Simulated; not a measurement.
# CHGe (doublet): PBE, r2SCAN, PBE0, B3LYP, wB97M-V, B2PLYP, RPA-PBE over vertical spin and charge gaps, cc-pVTZ

Aim: run CHGe (doublet) with these functionals over vertical spin and charge gaps, and hold them against the top wave-function level at the same points.

Method: cc-pVTZ, all electrons in the functionals, frozen cores in the correlation of double hybrids and RPA; program: unnamed code, Gaussian basis.

The runs, in order: PBE, r2SCAN, PBE0, B3LYP, wB97M-V, B2PLYP, RPA-PBE, at charge 0, doublet; charge 0, quartet; charge 1, singlet; charge 1, triplet.

7 further runs of the same task are left out: 2 for a known fault of the program, 5 set aside as unsound or not needed.

### Step 1. The system

The geometry is a PBE0/def2-TZVP stationary point (not a proven minimum). No spin-orbit coupling is included. The filled d shell of Ge may be among the frozen orbitals whatever the setting's name suggests; the logs give the count.

3 atoms, charge 0, spin multiplicity 2.

Atoms are counted from 1 here; the program's logs count them from 0.

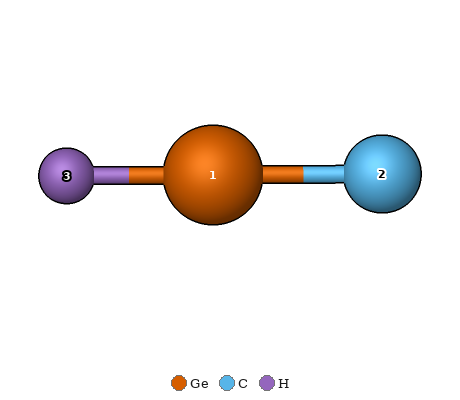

The structure; germanium orange, carbon blue, hydrogen purple; atoms are numbered from 1 in the order of the file.

No dispersion term is added; wB97M-V holds VV10 nonlocal correlation. B3LYP takes the VWN-RPA correlation.

The geometry shown and the zero of energy belong to the point charge 0, doublet. The yardstick, UCCSD(T), and other wave-function levels (R restricted, U unrestricted, valence and pair active spaces) come from earlier runs.

### Step 2. PBE, charge 0, doublet

The input, in.yaml:

```yaml
crystal:
  periodic: [false, false, false]
  atoms:
    - {symbol: Ge, position_ang: [0.000000, 0.000000, 0.080265]}
    - {symbol: C, position_ang: [0.000000, 0.000000, -1.701841]}
    - {symbol: H, position_ang: [0.000000, 0.000000, 1.621576]}
basis:
  gaussian: {orbitals: cc-pVTZ}
magnetization: {spin_polarized: true, initial_magnetization: 1}
hamiltonian: {xc: {name: PBE}}
output: {orbitals: {seedname: orbitals}}
```

The run is started by

```
$ dft run in.yaml --threads 1 --pin off --events-out ev --progress --plain --max-ram 4096MiB --backend cpu
```

Output (excerpt; [...] marks lines left out):

```text
Functional definition: PBE
  name "PBE"
  cite "Perdew, Burke & Ernzerhof, Phys. Rev. Lett. 77, 3865 (1996) doi:10.1103/PhysRevLett.77.3865"
  parent pbe
[...]
581 factors; their error is unknown
[...]
mean field -57556.67830581 eV, -2115.1689144206 hartree, gradient 1.2e-5 eV, S^2 0.753182; 8 other end points of the search recorded, 0 dependent functions left out
reference -57556.67833607 eV, -2115.1689155326 hartree; 20, 19 occupied and 67, 68 virtual orbitals, 581 factors
Total energy: -57556.67833607 eV, -2115.1689155326 hartree
```

It took 4.3 s on 1 thread of AMD EPYC 7R13, shared host.

From the report: ⟨S²⟩ of the determinant 0.753 (pure doublet: 0.75).

### Step 3. PBE, charge 0, quartet

Edit in.yaml of step 2 so:

```diff
@@ -8,3 +8,3 @@
   gaussian: {orbitals: cc-pVTZ}
-magnetization: {spin_polarized: true, initial_magnetization: 1}
+magnetization: {spin_polarized: true, initial_magnetization: 3}
 hamiltonian: {xc: {name: PBE}}
```

Same command.

Output (excerpt; [...] marks lines left out):

```text
Functional definition: PBE
  name "PBE"
  cite "Perdew, Burke & Ernzerhof, Phys. Rev. Lett. 77, 3865 (1996) doi:10.1103/PhysRevLett.77.3865"
  parent pbe
[...]
581 factors; their error is unknown
[...]
mean field -57554.34140653 eV, -2115.0830349561 hartree, gradient 2.0e-5 eV, S^2 3.759617; 13 other end points of the search recorded, 0 dependent functions left out
reference -57554.34143928 eV, -2115.0830361596 hartree; 21, 18 occupied and 66, 69 virtual orbitals, 581 factors
Total energy: -57554.34143928 eV, -2115.0830361596 hartree
```

Run time: 9 s. Hardware: 1 thread of AMD EPYC 7R13, shared host.

From the report: ⟨S²⟩ of the determinant 3.760 (pure quartet: 3.75).

From charge 0, doublet: +2.337 eV.

### Step 4. PBE, charge 1, singlet

Edit in.yaml of step 3 so:

```diff
@@ -8,3 +8,4 @@
   gaussian: {orbitals: cc-pVTZ}
-magnetization: {spin_polarized: true, initial_magnetization: 3}
+total_charge: 1
+magnetization: {spin_polarized: true, initial_magnetization: 0}
 hamiltonian: {xc: {name: PBE}}
```

Launched as before.

Output (excerpt; [...] marks lines left out):

```text
Functional definition: PBE
  name "PBE"
  cite "Perdew, Burke & Ernzerhof, Phys. Rev. Lett. 77, 3865 (1996) doi:10.1103/PhysRevLett.77.3865"
  parent pbe
[...]
581 factors; their error is unknown
[...]
mean field -57547.49248160 eV, -2114.8313416075 hartree, gradient 1.4e-5 eV, S^2 1.004148; 12 other end points of the search recorded, 0 dependent functions left out
reference -57547.49251675 eV, -2114.8313428992 hartree; 19, 19 occupied and 68, 68 virtual orbitals, 581 factors
Total energy: -57547.49251675 eV, -2114.8313428992 hartree
```

Wall time 11 s (1 thread of AMD EPYC 7R13, shared host).

From the report: ⟨S²⟩ of the determinant 1.004 (pure singlet: 0.00). The determinant is far from a pure spin state, so its energy mixes those of several spin states (harmless only where they are near-degenerate, as at dissociation).

From charge 0, doublet: +9.186 eV.

### Step 5. PBE, charge 1, triplet

Edit in.yaml of step 4 so:

```diff
@@ -9,3 +9,3 @@
 total_charge: 1
-magnetization: {spin_polarized: true, initial_magnetization: 0}
+magnetization: {spin_polarized: true, initial_magnetization: 2}
 hamiltonian: {xc: {name: PBE}}
```

Launched as before.

Output (excerpt; [...] marks lines left out):

```text
Functional definition: PBE
  name "PBE"
  cite "Perdew, Burke & Ernzerhof, Phys. Rev. Lett. 77, 3865 (1996) doi:10.1103/PhysRevLett.77.3865"
  parent pbe
[...]
581 factors; their error is unknown
[...]
mean field -57547.76313953 eV, -2114.8412881028 hartree, gradient 2.0e-5 eV, S^2 2.004822; 5 other end points of the search recorded, 0 dependent functions left out
reference -57547.76317706 eV, -2114.8412894821 hartree; 20, 18 occupied and 67, 69 virtual orbitals, 581 factors
Total energy: -57547.76317706 eV, -2114.8412894821 hartree
```

Run time: 3.5 s. Hardware: 1 thread of AMD EPYC 7R13, shared host.

From the report: ⟨S²⟩ of the determinant 2.005 (pure triplet: 2.00).

From charge 0, doublet: +8.915 eV.

### Step 6. r2SCAN, charge 0, doublet

The input, in.yaml:

```yaml
crystal:
  periodic: [false, false, false]
  atoms:
    - {symbol: Ge, position_ang: [0.000000, 0.000000, 0.080265]}
    - {symbol: C, position_ang: [0.000000, 0.000000, -1.701841]}
    - {symbol: H, position_ang: [0.000000, 0.000000, 1.621576]}
basis:
  gaussian: {orbitals: cc-pVTZ}
magnetization: {spin_polarized: true, initial_magnetization: 1}
hamiltonian: {xc: {name: r2SCAN}}
output: {forces: true}
```

The command is unchanged.

Output:

```text
Functional definition: r2SCAN
  name "r2SCAN"
  cite "Furness, Kaplan, Ning, Perdew & Sun, J. Phys. Chem. Lett. 11, 8208 (2020) doi:10.1021/acs.jpclett.0c02405"
  cite "Furness, Kaplan, Ning, Perdew & Sun, J. Phys. Chem. Lett. 11, 9248 (2020) doi:10.1021/acs.jpclett.0c03077"
  parent r2scan
  parameter k0 = 0.174
  parameter k1 = 0.065
  parameter a1 = 4.9479
  exchange = r2scan_x(k0 = k0, k1 = k1, a1 = a1)
  correlation = r2scan_c
581 factors; their error is unknown
mean field evaluation 1: about -57556.4367 eV, gradient 4.0e1 eV
mean field evaluation 2: about -57480.2262 eV, gradient 8.7e1 eV
mean field evaluation 4: about -57565.2390 eV, gradient 6.6e0 eV
mean field evaluation 8: about -57565.5869 eV, gradient 1.7e-1 eV
mean field evaluation 16: about -57565.5820 eV, gradient 4.2e-3 eV
mean field evaluation 32: about -57565.5820 eV, gradient 4.0e-5 eV
mean field -57565.58201698 eV, -2115.4961197713 hartree, gradient 3.9e-5 eV, S^2 0.757454; 4 other end points of the search recorded, 0 dependent functions left out
the calculation of the forces begins
reference -57565.58202821 eV, -2115.4961201837 hartree; 20, 19 occupied and 67, 68 virtual orbitals, 581 factors
Total energy: -57565.58202821 eV, -2115.4961201837 hartree
Atom 0 at     0.000000     0.000000     0.080265 Å, force     0.000000    -0.000000     0.128662 eV/Å
Atom 1 at     0.000000     0.000000    -1.701841 Å, force    -0.000000    -0.000000    -0.148143 eV/Å
Atom 2 at     0.000000     0.000000     1.621576 Å, force    -0.000000     0.000000     0.019481 eV/Å
Dipole moment:     0.000000    -0.000000     0.710746 e Å
```

Run time: 7.5 s. Hardware: 1 thread of AMD EPYC 7R13, shared host.

From the report: ⟨S²⟩ of the determinant 0.757 (pure doublet: 0.75).

### Step 7. r2SCAN, charge 0, quartet

Edit in.yaml of step 6 so:

```diff
@@ -8,4 +8,3 @@
   gaussian: {orbitals: cc-pVTZ}
-magnetization: {spin_polarized: true, initial_magnetization: 1}
+magnetization: {spin_polarized: true, initial_magnetization: 3}
 hamiltonian: {xc: {name: r2SCAN}}
-output: {forces: true}
```

The command is unchanged.

Output (excerpt; [...] marks lines left out):

```text
Functional definition: r2SCAN
  name "r2SCAN"
  cite "Furness, Kaplan, Ning, Perdew & Sun, J. Phys. Chem. Lett. 11, 8208 (2020) doi:10.1021/acs.jpclett.0c02405"
  cite "Furness, Kaplan, Ning, Perdew & Sun, J. Phys. Chem. Lett. 11, 9248 (2020) doi:10.1021/acs.jpclett.0c03077"
  parent r2scan
[...]
581 factors; their error is unknown
[...]
mean field -57563.44455301 eV, -2115.4175694188 hartree, gradient 2.4e-5 eV, S^2 3.772837; 13 other end points of the search recorded, 0 dependent functions left out
reference -57563.44456488 eV, -2115.4175698552 hartree; 21, 18 occupied and 66, 69 virtual orbitals, 581 factors
Total energy: -57563.44456488 eV, -2115.4175698552 hartree
```

Wall time 27 s (1 thread of AMD EPYC 7R13, shared host).

From the report: ⟨S²⟩ of the determinant 3.773 (pure quartet: 3.75).

From charge 0, doublet: +2.137 eV.

### Step 8. r2SCAN, charge 1, singlet

Edit in.yaml of step 7 so:

```diff
@@ -8,3 +8,5 @@
   gaussian: {orbitals: cc-pVTZ}
-magnetization: {spin_polarized: true, initial_magnetization: 3}
+total_charge: 1
+magnetization: {spin_polarized: true, initial_magnetization: 0}
 hamiltonian: {xc: {name: r2SCAN}}
+output: {forces: true}
```

Launched as before.

Output:

```text
Functional definition: r2SCAN
  name "r2SCAN"
  cite "Furness, Kaplan, Ning, Perdew & Sun, J. Phys. Chem. Lett. 11, 8208 (2020) doi:10.1021/acs.jpclett.0c02405"
  cite "Furness, Kaplan, Ning, Perdew & Sun, J. Phys. Chem. Lett. 11, 9248 (2020) doi:10.1021/acs.jpclett.0c03077"
  parent r2scan
  parameter k0 = 0.174
  parameter k1 = 0.065
  parameter a1 = 4.9479
  exchange = r2scan_x(k0 = k0, k1 = k1, a1 = a1)
  correlation = r2scan_c
581 factors; their error is unknown
mean field evaluation 1: about -57545.7210 eV, gradient 3.9e1 eV
mean field evaluation 2: about -57474.9804 eV, gradient 8.2e1 eV
mean field evaluation 4: about -57555.2863 eV, gradient 4.4e0 eV
mean field evaluation 8: about -57556.3336 eV, gradient 4.9e0 eV
mean field evaluation 16: about -57556.4966 eV, gradient 1.9e-5 eV
mean field evaluation 32: about -57556.4966 eV, gradient 5.1e-3 eV
mean field evaluation 64: about -57556.4644 eV, gradient 1.1e0 eV
mean field -57556.49662710 eV, -2115.1622378513 hartree, gradient 1.6e-5 eV, S^2 1.009319; 6 other end points of the search recorded, 0 dependent functions left out
the calculation of the forces begins
reference -57556.49663941 eV, -2115.1622383036 hartree; 19, 19 occupied and 68, 68 virtual orbitals, 581 factors
Total energy: -57556.49663941 eV, -2115.1622383036 hartree
Atom 0 at     0.000000     0.000000     0.080265 Å, force     0.000000     0.000000     2.779299 eV/Å
Atom 1 at     0.000000     0.000000    -1.701841 Å, force    -0.000000    -0.000000    -2.800582 eV/Å
Atom 2 at     0.000000     0.000000     1.621576 Å, force    -0.000000     0.000000     0.021283 eV/Å
Dipole moment:     0.000000    -0.000000     0.468136 e Å
```

Wall time 11 s (1 thread of AMD EPYC 7R13, shared host).

From the report: ⟨S²⟩ of the determinant 1.009 (pure singlet: 0.00). The determinant is far from a pure spin state, so its energy mixes those of several spin states (harmless only where they are near-degenerate, as at dissociation).

From charge 0, doublet: +9.085 eV.

### Step 9. r2SCAN, charge 1, triplet

Edit in.yaml of step 8 so:

```diff
@@ -9,3 +9,3 @@
 total_charge: 1
-magnetization: {spin_polarized: true, initial_magnetization: 0}
+magnetization: {spin_polarized: true, initial_magnetization: 2}
 hamiltonian: {xc: {name: r2SCAN}}
```

Launched as before.

Output:

```text
Functional definition: r2SCAN
  name "r2SCAN"
  cite "Furness, Kaplan, Ning, Perdew & Sun, J. Phys. Chem. Lett. 11, 8208 (2020) doi:10.1021/acs.jpclett.0c02405"
  cite "Furness, Kaplan, Ning, Perdew & Sun, J. Phys. Chem. Lett. 11, 9248 (2020) doi:10.1021/acs.jpclett.0c03077"
  parent r2scan
  parameter k0 = 0.174
  parameter k1 = 0.065
  parameter a1 = 4.9479
  exchange = r2scan_x(k0 = k0, k1 = k1, a1 = a1)
  correlation = r2scan_c
581 factors; their error is unknown
mean field evaluation 1: about -57547.3441 eV, gradient 3.9e1 eV
mean field evaluation 2: about -57487.6363 eV, gradient 7.8e1 eV
mean field evaluation 4: about -57556.5978 eV, gradient 3.6e0 eV
mean field evaluation 8: about -57556.6820 eV, gradient 6.4e-2 eV
mean field evaluation 16: about -57556.6766 eV, gradient 2.8e-4 eV
mean field evaluation 32: about -57555.8610 eV, gradient 1.2e0 eV
mean field -57556.67660049 eV, -2115.1688517512 hartree, gradient 2.2e-5 eV, S^2 2.011965; 5 other end points of the search recorded, 0 dependent functions left out
the calculation of the forces begins
reference -57556.67661315 eV, -2115.1688522167 hartree; 20, 18 occupied and 67, 69 virtual orbitals, 581 factors
Total energy: -57556.67661315 eV, -2115.1688522167 hartree
Atom 0 at     0.000000     0.000000     0.080265 Å, force     0.000000     0.000000     2.695169 eV/Å
Atom 1 at     0.000000     0.000000    -1.701841 Å, force    -0.000000    -0.000000    -2.728200 eV/Å
Atom 2 at     0.000000     0.000000     1.621576 Å, force    -0.000000    -0.000000     0.033031 eV/Å
Dipole moment:     0.000000    -0.000000     0.477269 e Å
```

Run time: 12 s. Hardware: 1 thread of AMD EPYC 7R13, shared host.

From the report: ⟨S²⟩ of the determinant 2.012 (pure triplet: 2.00).

From charge 0, doublet: +8.905 eV.

### Step 10. PBE0, charge 0, doublet

Edit in.yaml of step 9 so:

```diff
@@ -8,5 +8,4 @@
   gaussian: {orbitals: cc-pVTZ}
-total_charge: 1
-magnetization: {spin_polarized: true, initial_magnetization: 2}
-hamiltonian: {xc: {name: r2SCAN}}
-output: {forces: true}
+magnetization: {spin_polarized: true, initial_magnetization: 1}
+hamiltonian: {xc: {name: PBE0}}
+output: {forces: true, orbitals: {seedname: orbitals}}
```

Launched as before.

Output (excerpt; [...] marks lines left out):

```text
Functional definition: PBE0
  name "PBE0"
  cite "Adamo & Barone, J. Chem. Phys. 110, 6158 (1999) doi:10.1063/1.478522"
  cite "Perdew, Burke & Ernzerhof, Phys. Rev. Lett. 77, 3865 (1996) doi:10.1103/PhysRevLett.77.3865"
  parent pbe
[...]
647 factors; their error is unknown
[...]
mean field -57557.83503278 eV, -2115.2114233527 hartree, gradient 2.1e-5 eV, S^2 0.756309; 3 other end points of the search recorded, 0 dependent functions left out
[...]
reference -57557.83505564 eV, -2115.2114241930 hartree; 20, 19 occupied and 67, 68 virtual orbitals, 647 factors
Total energy: -57557.83505564 eV, -2115.2114241930 hartree
Atom 0 at     0.000000     0.000000     0.080265 Å, force     0.000000     0.000000     0.024258 eV/Å
Atom 1 at     0.000000     0.000000    -1.701841 Å, force    -0.000000    -0.000000    -0.007117 eV/Å
Atom 2 at     0.000000     0.000000     1.621576 Å, force    -0.000000    -0.000000    -0.017140 eV/Å
Dipole moment:     0.000000    -0.000000     0.750456 e Å
```

Wall time 4 s (1 thread of AMD EPYC 7R13, shared host).

From the report: ⟨S²⟩ of the determinant 0.756 (pure doublet: 0.75).

### Step 11. PBE0, charge 0, quartet

Edit in.yaml of step 10 so:

```diff
@@ -8,4 +8,4 @@
   gaussian: {orbitals: cc-pVTZ}
-magnetization: {spin_polarized: true, initial_magnetization: 1}
+magnetization: {spin_polarized: true, initial_magnetization: 3}
 hamiltonian: {xc: {name: PBE0}}
-output: {forces: true, orbitals: {seedname: orbitals}}
+output: {orbitals: {seedname: orbitals}}
```

Same command.

Output (excerpt; [...] marks lines left out):

```text
Functional definition: PBE0
  name "PBE0"
  cite "Adamo & Barone, J. Chem. Phys. 110, 6158 (1999) doi:10.1063/1.478522"
  cite "Perdew, Burke & Ernzerhof, Phys. Rev. Lett. 77, 3865 (1996) doi:10.1103/PhysRevLett.77.3865"
  parent pbe
[...]
647 factors; their error is unknown
[...]
mean field -57555.78713391 eV, -2115.1361644576 hartree, gradient 9.2e-6 eV, S^2 3.764695; 6 other end points of the search recorded, 0 dependent functions left out
reference -57555.78715882 eV, -2115.1361653730 hartree; 21, 18 occupied and 66, 69 virtual orbitals, 647 factors
Total energy: -57555.78715882 eV, -2115.1361653730 hartree
```

Wall time 8 s (1 thread of AMD EPYC 7R13, shared host).

From the report: ⟨S²⟩ of the determinant 3.765 (pure quartet: 3.75).

From charge 0, doublet: +2.048 eV.

### Step 12. PBE0, charge 1, singlet

Edit in.yaml of step 11 so:

```diff
@@ -8,4 +8,5 @@
   gaussian: {orbitals: cc-pVTZ}
-magnetization: {spin_polarized: true, initial_magnetization: 3}
+total_charge: 1
+magnetization: {spin_polarized: true, initial_magnetization: 0}
 hamiltonian: {xc: {name: PBE0}}
-output: {orbitals: {seedname: orbitals}}
+output: {forces: true, orbitals: {seedname: orbitals}}
```

The command is unchanged.

Output (excerpt; [...] marks lines left out):

```text
Functional definition: PBE0
  name "PBE0"
  cite "Adamo & Barone, J. Chem. Phys. 110, 6158 (1999) doi:10.1063/1.478522"
  cite "Perdew, Burke & Ernzerhof, Phys. Rev. Lett. 77, 3865 (1996) doi:10.1103/PhysRevLett.77.3865"
  parent pbe
[...]
647 factors; their error is unknown
[...]
mean field -57548.78844505 eV, -2114.8789673859 hartree, gradient 1.5e-5 eV, S^2 1.005306; 7 other end points of the search recorded, 0 dependent functions left out
[...]
reference -57548.78847147 eV, -2114.8789683565 hartree; 19, 19 occupied and 68, 68 virtual orbitals, 647 factors
Total energy: -57548.78847147 eV, -2114.8789683565 hartree
Atom 0 at     0.000000     0.000000     0.080265 Å, force    -0.000000     0.000000     2.711779 eV/Å
Atom 1 at     0.000000     0.000000    -1.701841 Å, force     0.000000    -0.000000    -2.720121 eV/Å
Atom 2 at     0.000000     0.000000     1.621576 Å, force     0.000000     0.000000     0.008342 eV/Å
Dipole moment:     0.000000    -0.000000     0.504931 e Å
```

It took 7.5 s on 1 thread of AMD EPYC 7R13, shared host.

From the report: ⟨S²⟩ of the determinant 1.005 (pure singlet: 0.00). The determinant is far from a pure spin state, so its energy mixes those of several spin states (harmless only where they are near-degenerate, as at dissociation).

From charge 0, doublet: +9.047 eV.

Orbitals, density, ELF and potential are computed afterwards from the orbital file.

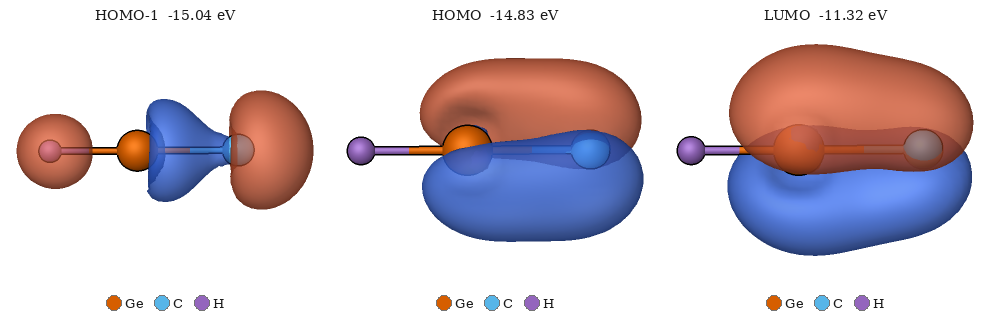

Frontier orbitals at PBE0/cc-pVTZ (alpha spin); each surface holds 70 % of the orbital's density, blue and red mark the sign.

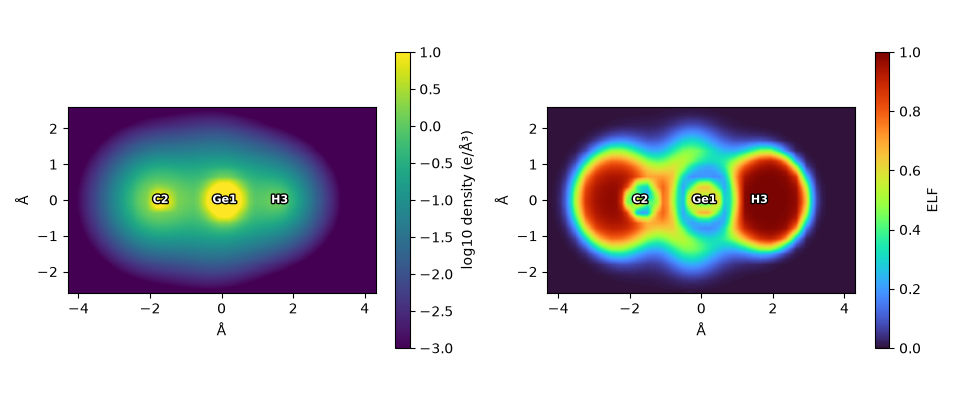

Density (left) and ELF (right) in a plane through or near 3 of the atoms.

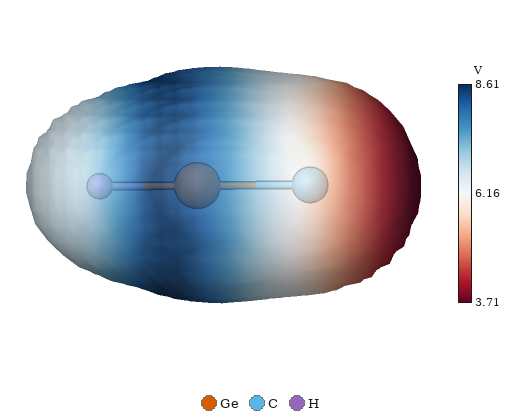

Electrostatic potential on the surface of density 0.002 e/bohr³; red is low, blue high. It runs from 3.71 V near C2 to 8.61 V near Ge1.

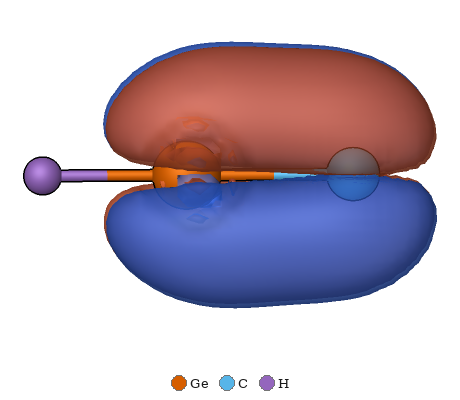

Spin density at ±0.02 e/Å³ (alpha excess blue, beta excess red).

### Step 13. PBE0, charge 1, triplet

Edit in.yaml of step 12 so:

```diff
@@ -9,3 +9,3 @@
 total_charge: 1
-magnetization: {spin_polarized: true, initial_magnetization: 0}
+magnetization: {spin_polarized: true, initial_magnetization: 2}
 hamiltonian: {xc: {name: PBE0}}
```

The command is unchanged.

Output (excerpt; [...] marks lines left out):

```text
Functional definition: PBE0
  name "PBE0"
  cite "Adamo & Barone, J. Chem. Phys. 110, 6158 (1999) doi:10.1063/1.478522"
  cite "Perdew, Burke & Ernzerhof, Phys. Rev. Lett. 77, 3865 (1996) doi:10.1103/PhysRevLett.77.3865"
  parent pbe
[...]
647 factors; their error is unknown
[...]
mean field -57549.07327566 eV, -2114.8894347176 hartree, gradient 1.9e-5 eV, S^2 2.006130; 1 other end points of the search recorded, 0 dependent functions left out
[...]
reference -57549.07330389 eV, -2114.8894357549 hartree; 20, 18 occupied and 67, 69 virtual orbitals, 647 factors
Total energy: -57549.07330389 eV, -2114.8894357549 hartree
Atom 0 at     0.000000     0.000000     0.080265 Å, force     0.000000    -0.000000     2.591748 eV/Å
Atom 1 at     0.000000     0.000000    -1.701841 Å, force    -0.000000     0.000000    -2.615529 eV/Å
Atom 2 at     0.000000     0.000000     1.621576 Å, force    -0.000000    -0.000000     0.023781 eV/Å
Dipole moment:     0.000000    -0.000000     0.516341 e Å
```

Wall time 2.3 s (1 thread of AMD EPYC 7R13, shared host).

From the report: ⟨S²⟩ of the determinant 2.006 (pure triplet: 2.00).

From charge 0, doublet: +8.762 eV.

### Step 14. B3LYP, charge 0, doublet

The input, in.yaml:

```yaml
crystal:
  periodic: [false, false, false]
  atoms:
    - {symbol: Ge, position_ang: [0.000000, 0.000000, 0.080265]}
    - {symbol: C, position_ang: [0.000000, 0.000000, -1.701841]}
    - {symbol: H, position_ang: [0.000000, 0.000000, 1.621576]}
basis:
  gaussian: {orbitals: cc-pVTZ}
magnetization: {spin_polarized: true, initial_magnetization: 1}
hamiltonian: {xc: {name: B3LYP}}
```

Same command.

Output (excerpt; [...] marks lines left out):

```text
Functional definition: B3LYP
  name "B3LYP"
  cite "Stephens, Devlin, Chabalowski & Frisch, J. Phys. Chem. 98, 11623 (1994) doi:10.1021/j100096a001"
  cite "Becke, Phys. Rev. A 38, 3098 (1988) doi:10.1103/PhysRevA.38.3098"
  cite "Lee, Yang & Parr, Phys. Rev. B 37, 785 (1988) doi:10.1103/PhysRevB.37.785"
  cite "Vosko, Wilk & Nusair, Can. J. Phys. 58, 1200 (1980) doi:10.1139/p80-159"
[...]
638 factors; their error is unknown
[...]
mean field -57567.77259783 eV, -2115.5766221324 hartree, gradient 3.7e-5 eV, S^2 0.754968; 4 other end points of the search recorded, 0 dependent functions left out
reference -57567.77278619 eV, -2115.5766290545 hartree; 20, 19 occupied and 67, 68 virtual orbitals, 638 factors
Total energy: -57567.77278619 eV, -2115.5766290545 hartree
```

It took 3.6 s on 1 thread of AMD EPYC 7R13, shared host.

From the report: ⟨S²⟩ of the determinant 0.755 (pure doublet: 0.75).

(Continued in part 2 of 3.)
